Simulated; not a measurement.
# C₂H₃NO: single points with varied inputs, part 2 of 2

Gaussian basis; the settings change from run to run. Earlier steps stand in the parts before.

## 7. B3LYP/x2c-TZVPPall

Options: density fitting with def2-universal-jkfit, D4 dispersion.

Input file in.yaml:

```yaml
crystal:
  periodic: [false, false, false]
  atoms:
    - {symbol: C, position_ang: [-0.322150, 0.711221, -0.297597]}
    - {symbol: O, position_ang: [0.882508, -0.058184, -0.099035]}
    - {symbol: C, position_ang: [0.709591, -1.200598, 0.453919]}
    - {symbol: N, position_ang: [0.588564, -2.236098, 0.950430]}
    - {symbol: H, position_ang: [-1.004630, 0.165363, -0.949450]}
    - {symbol: H, position_ang: [-0.792261, 0.914475, 0.664867]}
    - {symbol: H, position_ang: [-0.000423, 1.635722, -0.768935]}
basis:
  gaussian: {orbitals: x2c-TZVPPall, fitting: {mean_field: def2-universal-jkfit}}
hamiltonian: {xc: {name: B3LYP}, dispersion: d4}
output: {forces: true}
```

Started as:

```sh
$ dft run in.yaml --threads 2 --pin off --events-out ev --progress --plain --max-ram 4352MiB
```

Output:

```text
Functional definition: B3LYP
  name "B3LYP"
  cite "Stephens, Devlin, Chabalowski & Frisch, J. Phys. Chem. 98, 11623 (1994) doi:10.1021/j100096a001"
  cite "Becke, Phys. Rev. A 38, 3098 (1988) doi:10.1103/PhysRevA.38.3098"
  cite "Lee, Yang & Parr, Phys. Rev. B 37, 785 (1988) doi:10.1103/PhysRevB.37.785"
  cite "Vosko, Wilk & Nusair, Can. J. Phys. 58, 1200 (1980) doi:10.1139/p80-159"
  parameter a0 = 0.2
  parameter ax = 0.72
  parameter ac = 0.81
  exchange = (1 - a0 - ax)*slater_x + ax*b88_x + a0*exact_x
  correlation = (1 - ac)*vwn_rpa_c + ac*lyp_c
358 factors; integrals over basis functions are off by at most 9.4e-1 eV
mean field evaluation 1: about -5656.8974 eV, gradient 6.0e1 eV
mean field evaluation 2: about -5645.6011 eV, gradient 9.1e1 eV
mean field evaluation 4: about -5663.8593 eV, gradient 5.1e0 eV
mean field evaluation 8: about -5663.9036 eV, gradient 1.6e-1 eV
mean field -5663.90360251 eV, -208.1446182603 hartree, gradient 3.7e-5 eV, S^2 0.000000; 0 other end points of the search recorded, 0 dependent functions left out
the calculation of the forces begins
reference -5663.90381594 eV, -208.1446261040 hartree; 15, 15 occupied and 151, 151 virtual orbitals, 358 factors
Total energy: -5664.04841115 eV, -208.1499398798 hartree
Relativity: scalar
Atom 0 at    -0.322150     0.711221    -0.297597 Å, force    -0.305670     0.272223    -0.086107 eV/Å
Atom 1 at     0.882508    -0.058184    -0.099035 Å, force     0.251109     0.046654    -0.054703 eV/Å
Atom 2 at     0.709591    -1.200598     0.453919 Å, force     0.037772    -0.226992     0.100380 eV/Å
Atom 3 at     0.588564    -2.236098     0.950430 Å, force    -0.010764    -0.066995     0.032502 eV/Å
Atom 4 at    -1.004630     0.165363    -0.949450 Å, force     0.036887     0.038993     0.040392 eV/Å
Atom 5 at    -0.792261     0.914475     0.664867 Å, force     0.023372    -0.008660    -0.062415 eV/Å
Atom 6 at    -0.000423     1.635722    -0.768935 Å, force    -0.032706    -0.055223     0.029950 eV/Å
Dipole moment:    -0.303922     0.835786    -0.347900 e Å
```

Wall time 0.9 s (2 threads of INTEL XEON PLATINUM 8581C at 2.30GHz, shared host).

Largest force 0.418 eV/Å, dipole 4.59 D.

## 8. PBEsol/def2-mTZVPP

This run has coordinates scaled by 1.05, finite nuclei, D4 dispersion.

Input file in.yaml:

```yaml
crystal:
  periodic: [false, false, false]
  atoms:
    - {symbol: C, position_ang: [-0.338257, 0.746782, -0.312477]}
    - {symbol: O, position_ang: [0.926633, -0.061094, -0.103987]}
    - {symbol: C, position_ang: [0.745071, -1.260628, 0.476615]}
    - {symbol: N, position_ang: [0.617993, -2.347903, 0.997951]}
    - {symbol: H, position_ang: [-1.054862, 0.173631, -0.996923]}
    - {symbol: H, position_ang: [-0.831874, 0.960199, 0.698110]}
    - {symbol: H, position_ang: [-0.000444, 1.717508, -0.807382]}
basis:
  gaussian: {orbitals: def2-mTZVPP, nuclear_model: gaussian}
hamiltonian: {xc: {name: PBEsol}, dispersion: d4}
output: {forces: true}
```

Launched as before.

Output:

```text
Functional definition: PBEsol
  name "PBEsol"
  cite "Perdew et al., Phys. Rev. Lett. 100, 136406 (2008) doi:10.1103/PhysRevLett.100.136406"
  cite "Perdew, Burke & Ernzerhof, Phys. Rev. Lett. 77, 3865 (1996) doi:10.1103/PhysRevLett.77.3865"
  parent pbesol
  exchange = pbesol_x
  correlation = pbesol_c
847 factors; their error is unknown
mean field evaluation 1: about -5624.6701 eV, gradient 6.1e1 eV
mean field evaluation 2: about -5594.8166 eV, gradient 1.2e2 eV
mean field evaluation 4: about -5631.9229 eV, gradient 1.1e1 eV
mean field evaluation 8: about -5632.1549 eV, gradient 1.9e-1 eV
mean field evaluation 16: about -5632.1405 eV, gradient 3.9e-4 eV
mean field -5632.14051670 eV, -206.9773463866 hartree, gradient 4.0e-5 eV, S^2 0.000000; 0 other end points of the search recorded, 0 dependent functions left out
the calculation of the forces begins
reference -5632.14054552 eV, -206.9773474460 hartree; 15, 15 occupied and 86, 86 virtual orbitals, 847 factors
Total energy: -5632.16887437 eV, -206.9783885119 hartree
Atom 0 at    -0.338257     0.746782    -0.312477 Å, force    -0.089490    -0.152434     0.082505 eV/Å
Atom 1 at     0.926633    -0.061094    -0.103987 Å, force    -1.257405    -1.377072     0.804570 eV/Å
Atom 2 at     0.745071    -1.260628     0.476615 Å, force    -0.409002    -1.268102     0.642364 eV/Å
Atom 3 at     0.617993    -2.347903     0.997951 Å, force     0.487727     3.677714    -1.771042 eV/Å
Atom 4 at    -1.054862     0.173631    -0.996923 Å, force     0.861588     0.557119     0.753685 eV/Å
Atom 5 at    -0.831874     0.960199     0.698110 Å, force     0.621333    -0.290305    -1.072578 eV/Å
Atom 6 at    -0.000444     1.717508    -0.807382 Å, force    -0.214751    -1.146919     0.560497 eV/Å
Dipole moment:    -0.342283     0.836102    -0.342998 e Å
```

Wall time 0.55 s (2 threads of INTEL XEON PLATINUM 8581C at 2.30GHz, shared host).

Largest force 4.111 eV/Å, dipole 4.64 D.

## 9. CAM-B3LYP/pcseg-2

This run has D3(BJ) dispersion.

Input file in.yaml:

```yaml
crystal:
  periodic: [false, false, false]
  atoms:
    - {symbol: C, position_ang: [-0.322150, 0.711221, -0.297597]}
    - {symbol: O, position_ang: [0.882508, -0.058184, -0.099035]}
    - {symbol: C, position_ang: [0.709591, -1.200598, 0.453919]}
    - {symbol: N, position_ang: [0.588564, -2.236098, 0.950430]}
    - {symbol: H, position_ang: [-1.004630, 0.165363, -0.949450]}
    - {symbol: H, position_ang: [-0.792261, 0.914475, 0.664867]}
    - {symbol: H, position_ang: [-0.000423, 1.635722, -0.768935]}
basis:
  gaussian: {orbitals: pcseg-2}
hamiltonian: {xc: {name: CAM-B3LYP}, dispersion: d3bj}
output: {forces: true}
```

The command is unchanged.

Output:

```text
Functional definition: CAM-B3LYP
  name "CAM-B3LYP"
  cite "Yanai, Tew & Handy, Chem. Phys. Lett. 393, 51 (2004) doi:10.1016/j.cplett.2004.06.011"
  cite "Iikura, Tsuneda, Yanai & Hirao, J. Chem. Phys. 115, 3540 (2001) doi:10.1063/1.1383587"
  cite "Becke, Phys. Rev. A 38, 3098 (1988) doi:10.1103/PhysRevA.38.3098"
  cite "Lee, Yang & Parr, Phys. Rev. B 37, 785 (1988) doi:10.1103/PhysRevB.37.785"
  cite "Vosko, Wilk & Nusair, Can. J. Phys. 58, 1200 (1980) doi:10.1139/p80-159"
  parameter alpha = 0.19
  parameter beta = 0.46
  parameter omega = 0.33/bohr
  parameter ac = 0.81
  # Exact exchange under (alpha + beta erf(omega r))/r, Becke's under what is left of 1/r.
  exchange = (1 - alpha - beta)*b88_x + beta*b88_x_sr(omega) + alpha*exact_x + beta*exact_x_lr(omega)
  correlation = (1 - ac)*vwn5_c + ac*lyp_c
782 factors; their error is unknown
210 factors; integrals over basis functions are off by at most 1.5e-5 eV
mean field evaluation 1: about -5652.8910 eV, gradient 5.3e1 eV
mean field evaluation 2: about -5648.7487 eV, gradient 6.9e1 eV
mean field evaluation 4: about -5658.2401 eV, gradient 3.5e0 eV
mean field evaluation 8: about -5658.2615 eV, gradient 9.3e-2 eV
mean field evaluation 16: about -5658.2504 eV, gradient 3.7e-5 eV
mean field -5658.25040029 eV, -207.9368669109 hartree, gradient 3.7e-5 eV, S^2 0.000000; 0 other end points of the search recorded, 0 dependent functions left out
the calculation of the forces begins
reference -5658.25051860 eV, -207.9368712588 hartree; 15, 15 occupied and 147, 147 virtual orbitals, 782 factors
Total energy: -5658.32094740 eV, -207.9394594692 hartree
Atom 0 at    -0.322150     0.711221    -0.297597 Å, force    -0.122142     0.153880    -0.055336 eV/Å
Atom 1 at     0.882508    -0.058184    -0.099035 Å, force    -0.009130     0.001337     0.000574 eV/Å
Atom 2 at     0.709591    -1.200598     0.453919 Å, force    -0.008458    -0.740899     0.344975 eV/Å
Atom 3 at     0.588564    -2.236098     0.950430 Å, force     0.059018     0.650098    -0.309491 eV/Å
Atom 4 at    -1.004630     0.165363    -0.949450 Å, force     0.073702     0.048984     0.062150 eV/Å
Atom 5 at    -0.792261     0.914475     0.664867 Å, force     0.053519    -0.022188    -0.091339 eV/Å
Atom 6 at    -0.000423     1.635722    -0.768935 Å, force    -0.046508    -0.091212     0.048467 eV/Å
Dipole moment:    -0.320039     0.849711    -0.352242 e Å
```

Run time: 1.4 s. Hardware: 2 threads of INTEL XEON PLATINUM 8581C at 2.30GHz, shared host.

Largest force 0.817 eV/Å, dipole 4.68 D.

## 10. wPBEh/6-31G*

Set apart from the defaults: relativity set to none, high accuracy.

Edit in.yaml of step 9 so:

```diff
@@ -11,4 +11,4 @@
 basis:
-  gaussian: {orbitals: pcseg-2}
-hamiltonian: {xc: {name: CAM-B3LYP}, dispersion: d3bj}
-output: {forces: true}
+  gaussian: {orbitals: "6-31G*"}
+hamiltonian: {xc: {name: wPBEh}, pseudopotentials: {relativity: none}}
+accuracy: high
```

Launched as before.

Output:

```text
Functional definition: wPBEh
  name "wPBEh"
  cite "Heyd, Scuseria & Ernzerhof, J. Chem. Phys. 118, 8207 (2003) doi:10.1063/1.1564060"
  cite "Krukau, Vydrov, Izmaylov & Scuseria, J. Chem. Phys. 125, 224106 (2006) doi:10.1063/1.2404663"
  cite "Heyd & Scuseria, J. Chem. Phys. 120, 7274 (2004) doi:10.1063/1.1668634"
  cite "Ernzerhof & Perdew, J. Chem. Phys. 109, 3313 (1998) doi:10.1063/1.476928"
  cite "Perdew, Burke & Ernzerhof, Phys. Rev. Lett. 77, 3865 (1996) doi:10.1103/PhysRevLett.77.3865"
  parent pbe
  parameter a = 0.25
  parameter omega = 0.11/bohr
  exchange = wpbe_x - a*pbe_x_sr(omega) + a*exact_x_sr(omega)
  correlation = pbe_c
1425 factors; integrals over basis functions are off by at most 3.0e-9 eV
80 factors; integrals over basis functions are off by at most 1.7e-9 eV
mean field evaluation 1: about -5647.3275 eV, gradient 5.0e1 eV
mean field evaluation 2: about -5634.9014 eV, gradient 8.8e1 eV
mean field evaluation 4: about -5652.3241 eV, gradient 4.3e0 eV
mean field evaluation 8: about -5652.3548 eV, gradient 3.5e-1 eV
mean field evaluation 16: about -5652.3550 eV, gradient 5.7e-6 eV
mean field -5652.35501502 eV, -207.7202154982 hartree, gradient 4.7e-8 eV, S^2 0.000000; 0 other end points of the search recorded, 0 dependent functions left out
reference -5652.35501681 eV, -207.7202155641 hartree; 15, 15 occupied and 51, 51 virtual orbitals, 1425 factors
Total energy: -5652.35501681 eV, -207.7202155641 hartree
```

Run time: 1.1 s. Hardware: 2 threads of INTEL XEON PLATINUM 8581C at 2.30GHz, shared host.

## 11. All runs side by side

```csv
level,charge,multiplicity,geometry,functions,energy (eV),time
B3LYP5/6-31++G**,0,1,relaxed,94,-5655.688,0.65 s
B97M-V/def2-mTZVPP,1,2,relaxed,101,-5648.435,3.3 s
wB97X-V/aug-pcseg-2,0,1,relaxed,253,-5658.772,29 s
B3LYP5/def2-TZVP,0,1,relaxed,142,-5657.767,4.3 s
PBEsol/pcseg-2,-1,2,shaken,162,-5631.265,5.5 s
B3LYP/x2c-TZVPPall,0,1,relaxed,166,-5664.048,0.9 s
PBEsol/def2-mTZVPP,0,1,scaled,101,-5632.169,0.55 s
CAM-B3LYP/pcseg-2,0,1,relaxed,162,-5658.321,1.4 s
wPBEh/6-31G*,0,1,relaxed,66,-5652.355,1.1 s
```

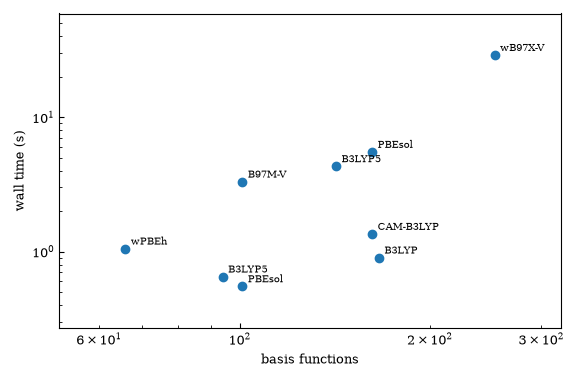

Wall time against the number of basis functions (shared host).

## 12. Outcome

The summary covers parts 1 to 2.

| quantity | value |
| --- | --- |
| runs | 9 |
| quickest | PBEsol/def2-mTZVPP, 0.55 s |
| slowest | wB97X-V/aug-pcseg-2, 29 s |
| spread of total energies, same state and geometry | 11.7 eV |
| dipole, same state and geometry | 4.59 to 4.68 D |

wB97X-V/aug-pcseg-2 took 53 times as long as PBEsol/def2-mTZVPP. The jobs differ in tasks and options as well as level. Total energies at one charge and spin differ by 12 eV between levels, so only differences within one level mean anything. At the PBE0-D4/def2-TZVP geometry and in the same state, runs without warnings or point charges leave forces up to 1.51 eV/Å (B3LYP5/6-31++G**), against 4.1 eV/Å where the atoms were moved. At that geometry and state the dipole changes by 2 % between the lowest and highest value.

Hardware for the timed runs behind this: 2 threads of Intel Xeon Platinum 8581C. The machines were shared, and the program was a development build.
